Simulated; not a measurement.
# Counting the atoms in a cell of Cs₂HgF₄

Cs₂HgF₄, tetragonal, space group I4/mmm (No. 139), with a = 4.766 Å and c = 14.606 Å. The picture shows the structure after relaxing cell and atoms with PBE.

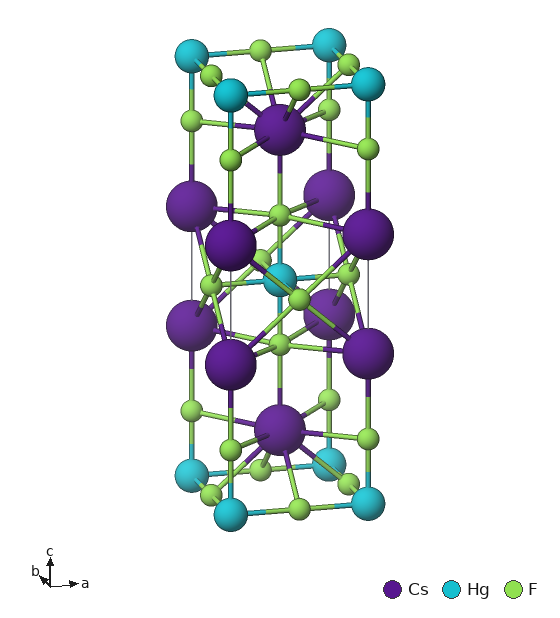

An atom on a face belongs half to this cell, one on an edge a quarter and one at a corner an eighth, since the neighbouring cells share it. That gives:

| element | place | drawn | share of each | atoms |
| --- | --- | --- | --- | --- |
| Cs | on an edge | 8 | 1/4 | 2 |
| Cs | inside | 2 | 1 | 2 |
| Hg | at a corner | 8 | 1/8 | 1 |
| Hg | inside | 1 | 1 | 1 |
| F | on an edge | 16 | 1/4 | 4 |
| F | on a face | 4 | 1/2 | 2 |
| F | inside | 2 | 1 | 2 |

So the cell holds 4 Cs, 2 Hg and 8 F, which is two formula units of Cs₂HgF₄.

Its volume is 331.82 Å³ and the atoms in it weigh 1084.79 u, so the density is 1084.79 × 1.6605 / 331.82 = 5.43 g/cm³.

The structure is taken as given: this run doesn't tell whether it is the form that the compound takes at room conditions.

Cost of the run (cell relaxation, PBE, Cs2HgF4, 7 atoms, k-mesh 8×8×8, cutoff 420 eV): 2.4 min of wall time on 1 thread of Intel Xeon Platinum 8488C (Sapphire Rapids), shared host.
